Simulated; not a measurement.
Single-point calculation, with input and output: GdAl₃Pd₂

The run: single-point calculation of GdAl₃Pd₂ (P6/mmm, 6 atoms in the cell). Method and program: DFT PBE, scalar-relativistic, plane waves, PAW, spin-polarised.

The structure derives from an entry of the Crystallography Open Database. Figures and captions count atoms from 1; the log counts them from 0 in places.

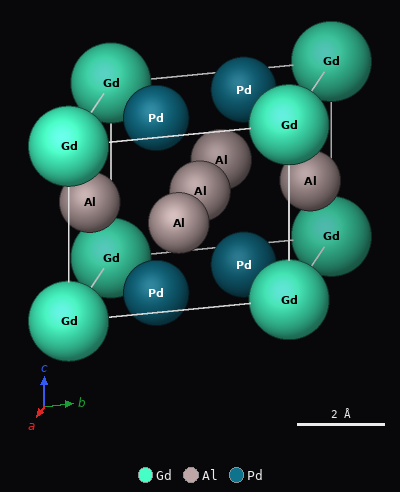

**Figure 1.** The structure (spheres-only view of the cell of the calculation, seen slightly off an axis). An atom can appear more than once, as a periodic image.

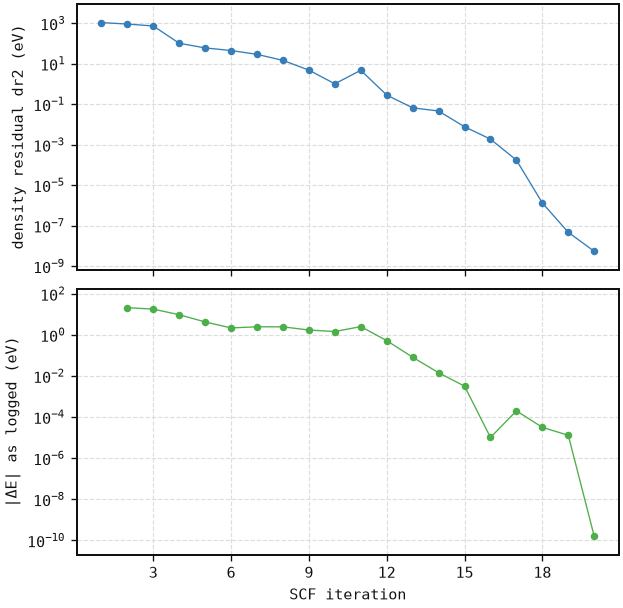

**Figure 2.** Convergence of the self-consistent field: density residual dr2 and size of the energy change against the SCF iteration. The residual comes down, with one marked jump up, by a factor of about 5, at step 11.

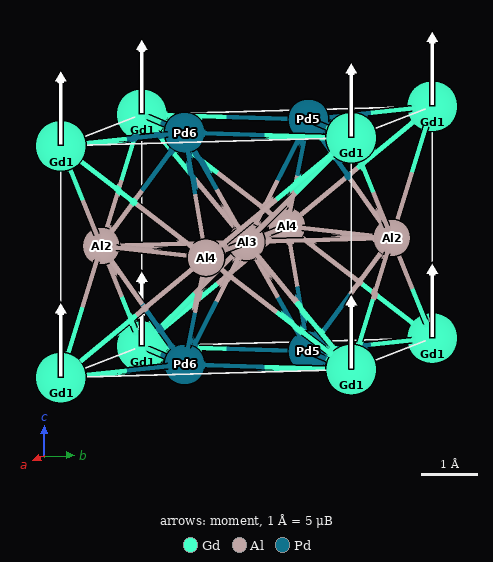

**Figure 3.** Magnetic moments of the sites as white arrows (ball-and-stick view of the cell of the calculation, seen slightly off an axis; atoms are numbered from 1 in the order of the input); small moments hardly show. The run is collinear, so the axis drawn is arbitrary. Site moments: Gd1 (6.99 μB). They are counted near the atoms and needn't add up to the moment of the cell.

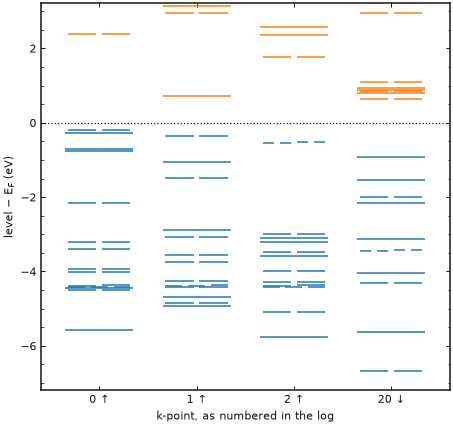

**Figure 4.** Kohn–Sham levels near the Fermi level (dotted) at the few k-points that the log prints; levels within 0.02 eV of each other stand side by side. The system is metallic on the full mesh.

The input and output of the run follow.

**Input**
```yaml
crystal:
  lattice:
    - [5.41031664, 0.0, 0.0]
    - [-2.70515832, 4.68547165, 0.0]
    - [0.0, 0.0, 4.20803364]
  atoms:
    - { symbol: Gd, position: [0.0, 0.0, 0.0], spin: 7.0 }
    - { symbol: Al, position: [0.5, 0.0, 0.5] }
    - { symbol: Al, position: [0.5, 0.5, 0.5] }
    - { symbol: Al, position: [0.0, 0.5, 0.5] }
    - { symbol: Pd, position: [0.3333333333, 0.6666666667, 0.0] }
    - { symbol: Pd, position: [0.6666666667, 0.3333333333, 0.0] }
basis:
  ecutwfc: 420
kpoints:
  mp_grid: { grid: [6, 6, 4] }
hamiltonian:
  xc: pbe
scf:
  occupations: { method: gaussian, width: 0.1 }
  lower_state_search: "off"
output:
  forces: true
  stress: true
  eigenvalues: true
  populations: true
  hubbard: { sites: [{ species: Gd, l: f }] }
magnetization:
  spin_polarized: true
```

Command:
```bash
dft run input.yaml --threads 8 --pin off --max-ram 14336MiB --backend cpu --events-out ev --progress --plain --runs-dir out
```

**The program's output**
```
Gd: projections on atomic orbitals take those of the free atom [Kr 4d10] 4f7 5s2 5p6 5d1 6s2, of charge +0.00 (hamiltonian.pseudopotentials.projection_atoms); the dataset's partial waves leave at most 2.5e-4 of an orbital's norm unspanned inside its sphere
Engine: dft, x86_64-unknown-linux-gnu
Pseudopotentials: kind: paw
Pseudopotential: Gd, paw, valence charge 18, recommended cutoff 420 eV (normal), Gd.paw
Pseudopotential: Al, paw, valence charge 3, recommended cutoff 420 eV (normal), Al.paw
Pseudopotential: Pd, paw, valence charge 18, recommended cutoff 420 eV (normal), Pd.paw
Functional definition: PBE
  parameter kappa = 0.804
  parameter beta = 0.06672455060314922
  exchange = pbe_x(kappa = kappa, mu = beta*pi^2/3)
  correlation = pbe_c(beta = beta)
Crystal: 6 atoms, lattice volume = 106.673 Å³
Basis set: ecut = 420 eV, 2061 PW (Γ), exchange–correlation on 80×80×60 points (8 copies of the dense FFT grid, shifted against one another)
Bands: 42, of which v1, the nominal top of the filled ones, is band 32 counted from 1 (31 counted from 0)
Symmetry: 24 space group operations
Space group: P6/mmm (ITA 191), of the structure as read, at distance tolerance 4.7e-5 Å
Magnetic group: BNS 191.233 (UNI 1463), of the structure as read, at distance tolerance 4.7e-5 Å
k-points: 21 of 144
Non-local potential: Gd, projectors of the file, l = 0: 3, l = 1: 2, l = 2: 2, l = 3: 3
Non-local potential: Al, projectors of the file, l = 0: 2, l = 1: 2, l = 2: 1
Non-local potential: Pd, projectors of the file, l = 0: 2, l = 1: 2, l = 2: 2, l = 3: 1
PAW form: soft (Blöchl's): semilocal exchange-correlation on the pseudo side does not see the compensation charge
PAW one-centre angular grid: Gd, 590 points (default); XC on 64 Gauss nodes
PAW one-centre angular grid: Al, 110 points (default); XC on 64 Gauss nodes
PAW one-centre angular grid: Pd, 590 points (default); XC on 64 Gauss nodes
Initial density: superposition of atomic densities (chi_scale 0.1, normalization cell, long waves kept (reshape's long-wave potential 0.00 eV rms))
Starting moments: Σ|m| = 7 μB on 1 of 6 sites
Initial wavefunctions: pseudopotential atomic-orbital guess
Functional: x = pbe(κ = 0.804, μ = 0.2195149727645171), c = pbe(β = 0.06672455060314922)
SCF iter   1: F=—  HF=-24952.887886 eV  |F-HF|=—  |Δ(HF+E_count)|=         —  Δρ=5.15e-1 (↑2.78e-1 ↓5.15e-1)  dr2=1.06e3  dr2_m=2.51e1  M=0.934 μB ∫|m|=1.664 μB  β_m=0.02  ethr=3.10e-3  ⟨swp⟩=6.7  Hψ=6958  notcnv=0
Mixer restart at iter 1: flushing history
preconditioner: auto → Kerker (q_TF=auto, 2.499 Å⁻¹)  [metal: Δε(μ)=0.031 eV  Ē_g=7.699 eV  σ=0.100 eV  W_gap=0.17  n_scr=26 (ndim 8)  ℏωp=23.3 eV  f_vac=0.000  D(μ)=6.67/eV (n_scr^D=70)]
spin=Collinear: Kerker preconditioning applied to the charge; magnetization (m = ρ↑ − ρ↓) channel mixes plain (no charge-response kernel on spin).
SCF iter   2: F=—  HF=-24932.094455 eV  |F-HF|=—  |Δ(HF+E_count)|=    2.08e1  Δρ=4.87e-1 (↑2.54e-1 ↓4.87e-1)  dr2=9.00e2  dr2_m=2.35e1  M=1.050 μB ∫|m|=1.418 μB  β_m=0.02  ethr=3.10e-3  ⟨swp⟩=2.8  Hψ=3472  notcnv=0  defer=148
Mixer restart at iter 2: flushing history
SCF iter   3: F=—  HF=-24914.448022 eV  |F-HF|=—  |Δ(HF+E_count)|=    1.76e1  Δρ=4.32e-1 (↑2.29e-1 ↓4.32e-1)  dr2=7.21e2  dr2_m=1.80e1  M=1.410 μB ∫|m|=1.562 μB  β_m=0.03  ethr=3.10e-3  ⟨swp⟩=2.8  Hψ=3478  notcnv=0  defer=144
Mixer restart at iter 3: flushing history
SCF iter   4: F=—  HF=-24905.049656 eV  |F-HF|=—  |Δ(HF+E_count)|=    9.40e0  Δρ=1.80e-1 (↑1.64e-1 ↓1.80e-1)  dr2=1.01e2  dr2_m=1.63e1  M=6.775 μB ∫|m|=7.327 μB  β_m=0.20  ethr=3.10e-3  ⟨swp⟩=3.1  Hψ=3534  notcnv=0  defer=132
Mixer restart at iter 4: flushing history
SCF iter   5: F=—  HF=-24900.860718 eV  |F-HF|=—  |Δ(HF+E_count)|=    4.19e0  Δρ=1.62e-1 (↑1.30e-1 ↓1.62e-1)  dr2=5.94e1  dr2_m=1.33e1  M=7.044 μB ∫|m|=7.427 μB  β_m=0.15  ethr=3.10e-3  ⟨swp⟩=3.3  Hψ=3225  notcnv=0  defer=80
Mixer restart at iter 5: flushing history
SCF iter   6: F=—  HF=-24898.718026 eV  |F-HF|=—  |Δ(HF+E_count)|=    2.14e0  Δρ=1.43e-1 (↑1.11e-1 ↓1.43e-1)  dr2=4.42e1  dr2_m=1.02e1  M=7.058 μB ∫|m|=7.395 μB  β_m=0.22  ethr=3.10e-3  ⟨swp⟩=2.2  Hψ=2514  notcnv=0  defer=80
Mixer restart at iter 6: flushing history
SCF iter   7: F=—  HF=-24896.292035 eV  |F-HF|=—  |Δ(HF+E_count)|=    2.43e0  Δρ=1.17e-1 (↑8.80e-2 ↓1.17e-1)  dr2=2.86e1  dr2_m=6.69e0  M=7.084 μB ∫|m|=7.353 μB  β_m=0.35  ethr=3.10e-3  ⟨swp⟩=2.1  Hψ=2722  notcnv=0  defer=128
Mixer restart at iter 7: flushing history
SCF iter   8: F=—  HF=-24893.868353 eV  |F-HF|=—  |Δ(HF+E_count)|=    2.42e0  Δρ=8.14e-2 (↑5.95e-2 ↓8.14e-2)  dr2=1.44e1  dr2_m=3.11e0  M=7.086 μB ∫|m|=7.289 μB  β_m=0.61  ethr=3.10e-3  ⟨swp⟩=2.4  Hψ=2790  notcnv=0  defer=130
Mixer restart at iter 8: flushing history
SCF iter   9: F=—  HF=-24892.182488 eV  |F-HF|=—  |Δ(HF+E_count)|=    1.69e0  Δρ=3.98e-2 (↑2.88e-2 ↓3.98e-2)  dr2=4.76e0  dr2_m=5.72e-1  M=7.021 μB ∫|m|=7.174 μB  β_m=0.30  ethr=3.10e-3  ⟨swp⟩=2.5  Hψ=3322  notcnv=0  defer=103
Mixer restart at iter 9: flushing history
spin-set hold released at iteration 9 (site moments contracting): the magnetisation degrees of freedom join the quasi-Newton model from the next iteration; the mixer history was flushed
SCF iter  10: F=—  HF=-24893.609181 eV  |F-HF|=—  |Δ(HF+E_count)|=    1.43e0  Δρ=3.26e-2 (↑2.00e-2 ↓3.26e-2)  dr2=1.00e0  dr2_m=4.71e-1  M=7.090 μB ∫|m|=7.223 μB  β_m=0.65  ethr=3.10e-3  ⟨swp⟩=2.4  Hψ=2859  notcnv=0  defer=100
SCF iter  11: F=—  HF=-24896.090084 eV  |F-HF|=—  |Δ(HF+E_count)|=    2.48e0  Δρ=3.18e-2 (↑2.52e-2 ↓3.18e-2)  dr2=4.68e0  dr2_m=7.17e-2  M=6.898 μB ∫|m|=7.023 μB  β_m=0.55  ethr=1.59e-3  ⟨swp⟩=2.9  Hψ=3903  notcnv=0  defer=108
SCF iter  12: F=—  HF=-24895.574325 eV  |F-HF|=—  |Δ(HF+E_count)|=   5.16e-1  Δρ=1.02e-2 (↑6.04e-3 ↓1.02e-2)  dr2=2.78e-1  dr2_m=5.13e-3  M=7.170 μB ∫|m|=7.261 μB  β_m=0.46  ethr=1.59e-3  ⟨swp⟩=3.5  Hψ=3794  notcnv=0  defer=105
SCF iter  13: F=—  HF=-24895.494153 eV  |F-HF|=—  |Δ(HF+E_count)|=   8.02e-2  Δρ=5.56e-3 (↑2.05e-3 ↓5.56e-3)  dr2=6.52e-2  dr2_m=3.54e-3  M=7.153 μB ∫|m|=7.248 μB  β_m=0.73  ethr=4.41e-4  ⟨swp⟩=2.6  Hψ=3355  notcnv=0  defer=112
SCF iter  14: F=—  HF=-24895.480081 eV  |F-HF|=—  |Δ(HF+E_count)|=   1.41e-2  Δρ=6.65e-3 (↑7.69e-4 ↓6.65e-3)  dr2=4.54e-2  dr2_m=1.03e-2  M=7.102 μB ∫|m|=7.186 μB  β_m=0.68  ethr=1.03e-4  ⟨swp⟩=2.3  Hψ=2987  notcnv=0  defer=112
SCF iter  15: F=—  HF=-24895.476946 eV  |F-HF|=—  |Δ(HF+E_count)|=   3.14e-3  Δρ=2.59e-3 (↑4.12e-4 ↓2.59e-3)  dr2=7.55e-3  dr2_m=1.42e-3  M=7.118 μB ∫|m|=7.203 μB  β_m=0.84  ethr=7.20e-5  ⟨swp⟩=2.0  Hψ=2196  notcnv=0  defer=112
SCF iter  16: F=—  HF=-24895.476936 eV  |F-HF|=—  |Δ(HF+E_count)|=   1.00e-5  Δρ=1.21e-3 (↑1.65e-4 ↓1.21e-3)  dr2=1.85e-3  dr2_m=3.37e-4  M=7.120 μB ∫|m|=7.205 μB  β_m=0.88  ethr=1.20e-5  ⟨swp⟩=2.0  Hψ=2088  notcnv=0  defer=112
SCF iter  17: F=—  HF=-24895.476739 eV  |F-HF|=—  |Δ(HF+E_count)|=   1.97e-4  Δρ=3.35e-4 (↑5.99e-5 ↓3.35e-4)  dr2=1.70e-4  dr2_m=2.67e-5  M=7.122 μB ∫|m|=7.206 μB  β_m=0.78  ethr=2.93e-6  ⟨swp⟩=1.5  Hψ=1987  notcnv=0  defer=112
SCF iter  18: F=—  HF=-24895.476708 eV  |F-HF|=—  |Δ(HF+E_count)|=   3.10e-5  Δρ=2.10e-5 (↑9.78e-6 ↓2.10e-5)  dr2=1.30e-6  dr2_m=1.00e-7  M=7.124 μB ∫|m|=7.207 μB  β_m=0.89  ethr=2.70e-7  ⟨swp⟩=1.9  Hψ=2262  notcnv=0  defer=112
SCF iter  19: F=—  HF=-24895.476720 eV  |F-HF|=—  |Δ(HF+E_count)|=   1.27e-5  Δρ=3.26e-6 (↑2.68e-6 ↓3.26e-6)  dr2=4.60e-8  dr2_m=1.60e-9  M=7.124 μB ∫|m|=7.207 μB  β_m=0.94  ethr=1.59e-10  ⟨swp⟩=11.7  Hψ=9288  notcnv=0
SCF iter  20: F=-24895.476720 eV  HF=-24895.476720 eV  |F-HF|=3.22e-9  |Δ(HF+E_count)|=  1.53e-10  Δρ=1.30e-6 (↑8.42e-7 ↓1.30e-6)  dr2=5.31e-9  dr2_m=1.38e-10  M=7.124 μB ∫|m|=7.207 μB  ethr=7.30e-11  ⟨swp⟩=1.7  Hψ=4796  notcnv=0
SCF 1 converged in 20 iterations: F = -24895.476720 eV  dr2 = 5.31e-9
  greatest PAW one-centre occupation: 0.999 electrons in one spin orbital (limit 2), on the Pd atom at site 5 (counted from 0), in its partial waves of l = 0
SCF converged after 20 iterations
Magnetization: 7.1240 μB (35.0620 up, 27.9380 down)
Absolute magnetization: 7.2103 μB (∫|ρ↑−ρ↓|, with the PAW one-centre terms)
Spin contamination: 0.0789 ħ² per cell (⟨S²⟩ above its minimum at these occupations)
Per-site moments (μB) at R_I (Å): [(6.994828206327419, 1.288504704129179), (-0.00284906426334529, 1.080890163986723), (-0.0028490642633455, 1.0808901639867232), (-0.0028490642633454927, 1.0808901639867228), (-0.0032839978925395677, 1.080890163986723), (-0.003283997892541021, 1.0808901639867228)]
Free energy (F): -24895.476720 eV
Harris-Foulkes:  -24895.476720 eV  (|F-HF|=3.22e-9)
Internal energy: -24895.459135 eV  (E = F + TS)
E sigma→0 (E₀):  -24895.467928 eV
Entropy (-TS):   -0.017585 eV (-2.931 meV/atom)
Fermi energy:    12.916697 eV
--- Per-component energies (eV) ---
  E_band       = -489.240487
  E_kinetic    = 1503.088156
  E_local      = -7866.366732  (includes V_loc(G=0)·N_el)
  E_nonlocal   = 750.264950
  E_hartree    = 3332.398038
  E_xc         = -693.450531
  E_vxc        = -767.889539  (∫ρ·V_xc dr)
  E_paw        = -15351.397991  (= ΣΔE_a)
  E_vpaw       = -773.140453  (= ΣTr[D̂ρ^β])
  E_aug_tail   = 0.000411  (compensation charges beyond the density's cutoff)
  E_ewald      = -6569.995436
  E_smearing   = -0.017585  (= −TS)
  E_closure    = 0.000000  (closes the sum)
  Σ components = -24895.476720   (vs F -24895.476720, Δ=0.00e0)
--- Forces (eV/Å), atoms counted from 1 ---
  atom   1  Gd    -0.00000000     0.00000000     0.00000000
  atom   2  Al     0.00000000     0.00000000     0.00000000
  atom   3  Al     0.00000000     0.00000000     0.00000000
  atom   4  Al     0.00000000     0.00000000     0.00000000
  atom   5  Pd     0.00000000     0.00000000    -0.00000000
  atom   6  Pd     0.00000000    -0.00000000     0.00000000
  max |Σ_I F_I| component: 9.25e-18 eV/Å
--- Stress (GPa, compression-positive) ---
        0.725595       0.000000      -0.000000
        0.000000       0.725595      -0.000000
       -0.000000      -0.000000       2.149958
  P = ⅓ Tr σ = 1.2004 GPa (12.004 kbar)
--- Band table (eV; the first three rows and the last of 42) ---
  k-point 0 ↑: bands = ["-71.9070", "-71.9026", "-37.7635", "-37.7567", "-37.5895", "-37.5895", "-37.5535", "-37.5535", "-31.9497", "-9.3520", "-9.3520", "-9.3492", "3.5795", "7.3359", "8.4167", "8.4167", "8.4618", "8.4930", "8.4930", "8.5065", "8.5300", "8.5418", "8.9037", "8.9037", "8.9906", "8.9906", "9.5247", "9.5247", "9.7019", "9.7019", "10.7565", "10.7565", "12.1538", "12.2221", "12.6454", "12.7326", "12.7326", "15.3033", "15.3033", "16.4125", "16.7912", "16.7912"]
  k-point 1 ↑: bands = ["-71.9070", "-71.9026", "-37.7643", "-37.7571", "-37.5894", "-37.5894", "-37.5535", "-37.5535", "-31.9484", "-9.3922", "-9.3472", "-9.3472", "4.1607", "7.9798", "8.0765", "8.0765", "8.2412", "8.5011", "8.5011", "8.5230", "8.5315", "8.5423", "8.6638", "8.6638", "9.1650", "9.1650", "9.3538", "9.3538", "9.8546", "9.8546", "10.0290", "11.4374", "11.4374", "11.8672", "12.5555", "12.5555", "13.6369", "15.8577", "15.8577", "16.0454", "16.1768", "16.1768"]
  k-point 2 ↑: bands = ["-71.9070", "-71.9026", "-37.7652", "-37.7575", "-37.5893", "-37.5893", "-37.5535", "-37.5535", "-31.9472", "-9.4348", "-9.3424", "-9.3424", "5.1872", "7.1430", "7.8176", "7.8176", "8.5059", "8.5128", "8.5128", "8.5283", "8.5428", "8.6398", "8.6398", "8.9210", "8.9210", "9.3262", "9.4523", "9.4523", "9.7042", "9.8282", "9.9128", "9.9128", "12.3808", "12.3808", "12.3913", "12.3913", "14.6753", "14.6753", "15.2822", "15.4877", "17.0211", "17.7701"]
  k-point 20 ↓: bands = ["-71.9082", "-71.9082", "-37.7609", "-37.7609", "-37.5988", "-37.5772", "-37.5772", "-37.5558", "-28.8665", "-7.2087", "-7.1168", "-7.1168", "6.2316", "6.2316", "7.2934", "8.6119", "8.6119", "8.8641", "9.4711", "9.4711", "9.4853", "9.4853", "9.7945", "10.7690", "10.9237", "10.9237", "11.3712", "11.9848", "13.5437", "13.5437", "13.7201", "13.7602", "13.7602", "13.7921", "13.8454", "14.0139", "14.0139", "15.8673", "15.8673", "17.1310", "17.9234", "18.5155"]
--- Löwdin populations: 6 sites ---
  site symbol       q [e]    m [muB]
     0     Gd     17.6864     7.1236
     1     Al      3.4454    -0.0006
     2     Al      3.4454    -0.0006
     3     Al      3.4454    -0.0006
     4     Pd     17.3075     0.0003
     5     Pd     17.3075     0.0003
  spilling = 0.005755 (of n_electrons = 63.000000)
--- Occupation matrices: 1 shell (Löwdin-built; ε = 2.00e-2, provisional) ---
  Gd0 f_4F: site group D6h (6/mmm)
  Gd0 f_4F up     Tr n = 6.9952  λ = 0.999 0.999 0.999 0.999 0.999 1.000 1.000  [7× z3 0.14 E1u(0.29)]
  Gd0 f_4F dn     Tr n = 0.1123  λ = 0.011 0.012 0.012 0.012 0.020 0.020 0.025  [7× z3 0.14 E1u(0.29)]
  Tr n, λ and their labels are of the run-group-symmetrised matrices; stabiliser: 24 of 48 elements of G0×{1,Θ} (closed), max defect 5.4e-15 at τ = 4.2e-3
```

**File populations.tsv**
```
# site	symbol	l	j	q_up	q_dn
# orbitals = lowdin
# n_electrons = 63.000000
# spilling = 0.005755
# projection_atom_Gd: [Kr 4d10] 4f7 5s2 5p6 5d1 6s2
0	Gd	0_5S	-	0.980801	0.983959
0	Gd	0_6S	-	0.235691	0.215374
0	Gd	1_5P	-	2.994246	2.989921
0	Gd	2_5D	-	1.199037	0.979846
0	Gd	3_4F	-	6.995236	0.112307
1	Al	0_3S	-	0.442125	0.451838
1	Al	1_3P	-	1.280270	1.271126
2	Al	0_3S	-	0.442125	0.451838
2	Al	1_3P	-	1.280270	1.271126
3	Al	0_3S	-	0.442125	0.451838
3	Al	1_3P	-	1.280270	1.271126
4	Pd	0_4S	-	0.995714	0.995716
4	Pd	1_4P	-	2.994814	2.994161
4	Pd	2_4D	-	4.663374	4.663704
5	Pd	0_4S	-	0.995714	0.995716
5	Pd	1_4P	-	2.994814	2.994161
5	Pd	2_4D	-	4.663374	4.663704
```

**Key numbers**

- outcome: converged
- space group (tolerance 0.01 Å): P6/mmm (191)
- electrons treated: 63
- free energy: −24895.4767 eV
- Fermi energy: 12.917 eV
- gap on the k-point mesh: none (metallic)
- net moment of the cell: 7.12 μB
- integrated absolute moment: 7.21 μB
- pressure: 1.20 GPa
- largest force (length of the vector): under 0.001 eV/Å
- hardware: 8 threads of Intel Xeon (Granite Rapids), 32 GiB of memory available, shared host
- wall time: 2.5 s (CPU time 15 s)
- peak memory: 0.67 GiB

**Notes**

The electronic state found may not be the lowest one.
